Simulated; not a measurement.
**Single-point calculation of CdTe**

System: CdTe (P6₃mc, 4 atoms in the cell).
Method: DFT, PBEsol, plane waves, PAW, no spin polarisation.

The structure derives from a Materials Project entry.

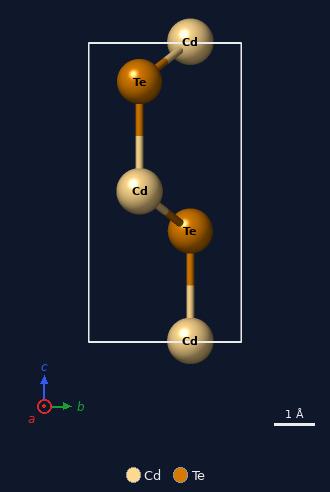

Figure 1. The structure (ball-and-stick view of the cell of the calculation, along the a axis). Near neighbours in the crystal (not all of them lie inside the picture): Cd has 4 Te at 2.79 to 2.80 Å; Te has 4 Cd at 2.79 to 2.80 Å.

Input file:
```yaml
crystal:
  lattice:
    - [4.4926973332, 0.0, 0.0]
    - [-2.2463486666, 3.8907900221, 0.0]
    - [0.0, 0.0, 7.6337810614]
  atoms:
    - { symbol: Cd, position: [0.3333333333, 0.6666666667, 0.0040014965] }
    - { symbol: Cd, position: [0.6666666667, 0.3333333333, 0.5040014965] }
    - { symbol: Te, position: [0.3333333333, 0.6666666667, 0.3709985035] }
    - { symbol: Te, position: [0.6666666667, 0.3333333333, 0.8709985035] }
basis:
  ecutwfc: 420
kpoints:
  mp_grid: { grid: [6, 6, 4] }
hamiltonian:
  xc: pbesol
scf:
  occupations: { method: gaussian, width: 0.02 }
output:
  forces: true
  eigenvalues: true
  stress: true
accuracy: low
```

Launched with:
```bash
dft run input.yaml --threads 1 --pin off --max-ram 2560MiB --backend cpu --events-out ev --progress --plain --runs-dir out
```

Log:
```
Engine: dft, aarch64-unknown-linux-gnu
Pseudopotentials: kind: paw
Pseudopotential: Cd, paw, valence charge 20, recommended cutoff 420 eV (normal), Cd.paw
Pseudopotential: Te, paw, valence charge 16, recommended cutoff 420 eV (normal), Te.paw
Functional definition: PBEsol
  exchange = pbesol_x
  correlation = pbesol_c
Crystal: 4 atoms, lattice volume = 133.440 Å³
Basis set: ecut = 420 eV, 2623 PW (Γ), exchange–correlation on 64×64×108 points (8 copies of the dense FFT grid, shifted against one another)
Bands: 44, of which v1, the nominal top of the filled ones, is band 36 counted from 1 (35 counted from 0)
Symmetry: 12 space group operations
Space group: P63mc (ITA 186), of the structure as read, at distance tolerance 5.1e-5 Å
k-points: 21 of 144 (time reversal used)
Non-local potential: Cd, projectors of the file, l = 0: 3, l = 1: 2, l = 2: 2, l = 3: 1
Non-local potential: Te, projectors of the file, l = 0: 2, l = 1: 2, l = 2: 2, l = 3: 2
PAW form: soft (Blöchl's): semilocal exchange-correlation on the pseudo side does not see the compensation charge
PAW frozen core: Cd, regenerated for the run's functional, and the local potential with it (the file was generated under x = pbe(κ = 0.804, μ = 0.2195149727645171), c = pbe(β = 0.06672455060314922))
PAW frozen core: Te, regenerated for the run's functional, and the local potential with it (the file was generated under x = pbe(κ = 0.804, μ = 0.2195149727645171), c = pbe(β = 0.06672455060314922))
PAW one-centre angular grid: Cd, 590 points (default); XC on 64 Gauss nodes
PAW one-centre angular grid: Te, 590 points (default); XC on 64 Gauss nodes
Initial density: superposition of atomic densities (neutral atoms: chi_scale 0, normalization atom), corrected by the library's trained network
Initial wavefunctions: pseudopotential atomic-orbital guess
Functional: x = pbesol(κ = 0.804, μ = 0.12345679012345678), c = pbesol(β = 0.046)
SCF iter   1: F=—  HF=-30172.649800 eV  |F-HF|=—  |Δ(HF+E_count)|=         —  Δρ=3.70e-3  dr2=2.33e-2  ethr=1.77e-3  ⟨swp⟩=7.4  Hψ=3755  notcnv=0  defer=4
preconditioner: auto → Resta (q_TF=auto, 2.462 Å⁻¹)  ε∞=3.9  [insulator: Δε(μ)=0.630 eV  Ē_g=11.363 eV  σ=0.020 eV  W_gap=1.00  n_scr=34 (ndim 8)  ℏωp=19.3 eV  f_vac=0.183  D(μ)=0.00/eV (n_scr^D=0)  ε∞_Penn≈3.9]
SCF iter   2: F=—  HF=-30172.643318 eV  |F-HF|=—  |Δ(HF+E_count)|=   6.48e-3  Δρ=1.56e-3  dr2=5.66e-3  ethr=3.23e-5  ⟨swp⟩=2.2  Hψ=1587  notcnv=0  defer=57
SCF iter   3: F=—  HF=-30172.642460 eV  |F-HF|=—  |Δ(HF+E_count)|=   8.58e-4  Δρ=3.77e-4  dr2=3.46e-4  ethr=7.86e-6  ⟨swp⟩=2.0  Hψ=1356  notcnv=0  defer=36
automatic band count: iteration 3 solves 43 bands in place of 44: the levels show a gap, and the empty bands left out lie too high to hold charge; the band table lists the bands solved (type scf.n_extra_bands for more)
SCF iter   4: F=—  HF=-30172.642597 eV  |F-HF|=—  |Δ(HF+E_count)|=   1.37e-4  Δρ=1.74e-4  dr2=7.10e-5  ethr=4.80e-7  ⟨swp⟩=2.0  Hψ=1455  notcnv=0  defer=36
SCF iter   5: F=—  HF=-30172.642621 eV  |F-HF|=—  |Δ(HF+E_count)|=   2.39e-5  Δρ=6.37e-5  dr2=9.50e-6  ethr=9.86e-8  ⟨swp⟩=2.0  Hψ=1245  notcnv=0  defer=36
SCF iter   6: F=—  HF=-30172.642636 eV  |F-HF|=—  |Δ(HF+E_count)|=   1.46e-5  Δρ=2.27e-5  dr2=7.19e-7  ethr=1.32e-8  ⟨swp⟩=2.0  Hψ=1245  notcnv=0  defer=36
SCF iter   7: F=-30172.642637 eV  HF=-30172.642637 eV  |F-HF|=5.42e-8  |Δ(HF+E_count)|=   1.03e-6  Δρ=6.25e-6  dr2=5.28e-8  ethr=1.39e-10  ⟨swp⟩=10.0  Hψ=4139  notcnv=0
SCF 1 converged in 7 iterations: F = -30172.642637 eV  dr2 = 5.28e-8
  greatest PAW one-centre occupation: 1.000 electrons in one spin orbital (limit 2), on the Cd atom at site 1 (counted from 0), in its partial waves of l = 0
SCF converged after 7 iterations
Free energy (F): -30172.642637 eV
Harris-Foulkes:  -30172.642637 eV  (|F-HF|=5.42e-8)
Internal energy: -30172.642637 eV  (E = F + TS)
E sigma→0 (E₀):  -30172.642637 eV
Fermi energy:    8.019878 eV
--- Per-component energies (eV) ---
  E_band       = -1570.508498
  E_kinetic    = 1372.455839
  E_local      = -10769.810841  (includes V_loc(G=0)·N_el)
  E_nonlocal   = -542.392825
  E_hartree    = 5430.325115
  E_xc         = -597.758035
  E_vxc        = -650.624354  (∫ρ·V_xc dr)
  E_paw        = -17197.747534  (= ΣΔE_a)
  E_vpaw       = -1840.804300  (= ΣTr[D̂ρ^β])
  E_aug_tail   = -0.000366  (compensation charges beyond the density's cutoff)
  E_ewald      = -7869.147540
  E_core_change = 1.433550  (= ΣΔE_core)
  E_smearing   = -0.000000  (= −TS)
  E_closure    = 0.000000  (closes the sum)
  Σ components = -30172.642637   (vs F -30172.642637, Δ=0.00e0)
--- Forces (eV/Å), atoms counted from 1 ---
  atom   1  Cd     0.00000000    -0.00000000     0.00008277
  atom   2  Cd     0.00000000     0.00000000     0.00008277
  atom   3  Te     0.00000000    -0.00000000    -0.00008502
  atom   4  Te     0.00000000     0.00000000    -0.00008502
  max |Σ_I F_I| component: 4.50e-6 eV/Å
--- Stress (GPa, compression-positive) ---
        1.506400       0.000000       0.000000
       -0.000000       1.506400       0.000000
        0.000000       0.000000      -0.001640
  P = ⅓ Tr σ = 1.0037 GPa (10.037 kbar)
--- Band table (eV; the first three rows and the last of 21) ---
  k-point 0: bands = ["-94.4338", "-94.4338", "-55.5275", "-55.5275", "-55.5268", "-55.5268", "-55.5268", "-55.5268", "-28.4208", "-28.4206", "-28.4132", "-28.4132", "-28.4130", "-28.4130", "-28.3996", "-28.3996", "-28.3994", "-28.3994", "-3.7227", "-3.3131", "-0.7201", "-0.7007", "-0.7007", "-0.6489", "-0.6489", "-0.4511", "-0.4511", "-0.4218", "-0.4218", "-0.1268", "2.9402", "6.9079", "6.9079", "7.4078", "7.6909", "7.6909", "8.3484", "9.4889", "12.1221", "12.2358", "12.2358", "13.3967", "13.3967"]
  k-point 1: bands = ["-94.4338", "-94.4338", "-55.5275", "-55.5275", "-55.5268", "-55.5268", "-55.5268", "-55.5268", "-28.4208", "-28.4207", "-28.4132", "-28.4132", "-28.4130", "-28.4130", "-28.3996", "-28.3996", "-28.3995", "-28.3995", "-3.6625", "-3.3719", "-0.6942", "-0.6942", "-0.6794", "-0.6576", "-0.6576", "-0.4459", "-0.4459", "-0.4251", "-0.4251", "-0.2886", "3.4427", "6.1599", "7.0095", "7.0095", "7.5603", "7.5603", "9.3746", "9.5886", "11.9995", "12.3580", "12.3580", "13.1492", "13.1492"]
  k-point 2: bands = ["-94.4338", "-94.4338", "-55.5275", "-55.5275", "-55.5268", "-55.5268", "-55.5268", "-55.5268", "-28.4207", "-28.4207", "-28.4131", "-28.4131", "-28.4131", "-28.4131", "-28.3995", "-28.3995", "-28.3995", "-28.3995", "-3.5166", "-3.5166", "-0.6770", "-0.6770", "-0.6770", "-0.6770", "-0.5367", "-0.5367", "-0.4346", "-0.4346", "-0.4346", "-0.4346", "4.6450", "4.6450", "7.2707", "7.2707", "7.2707", "7.2707", "9.7777", "9.7777", "12.6991", "12.6991", "12.6991", "12.6991", "12.7479"]
  k-point 20: bands = ["-94.4338", "-94.4338", "-55.5275", "-55.5275", "-55.5269", "-55.5269", "-55.5268", "-55.5268", "-28.4203", "-28.4203", "-28.4133", "-28.4133", "-28.4131", "-28.4131", "-28.3992", "-28.3992", "-28.3991", "-28.3991", "-3.1863", "-3.1863", "-0.6034", "-0.6034", "-0.5962", "-0.5962", "-0.4526", "-0.4526", "-0.4492", "-0.4492", "0.1023", "0.1023", "3.2433", "3.2433", "5.0419", "5.0419", "6.2801", "6.2801", "10.3313", "10.3313", "12.3637", "12.3637", "13.4738", "13.4738", "15.2753"]
```

Key numbers:

| quantity | value |
| --- | --- |
| outcome | converged |
| space group (tolerance 0.01 Å) | P6₃mc (186) |
| electrons treated | 72 |
| free energy | −30172.6426 eV |
| Fermi energy | 8.020 eV |
| gap on the k-point mesh | 0.66 eV |
| pressure | 1.00 GPa |
| largest force (length of the vector) | under 0.001 eV/Å |
| hardware | 1 thread of Arm Neoverse V1, 24 GiB of memory available, shared host |
| wall time | 12 s |
| peak memory | 0.38 GiB |

Notes:

Settings chosen away from the usual ones: accuracy set to low. These settings are looser than, or depart from, a standard set-up, so the numbers are not reference values for this system. The input asks for low accuracy.
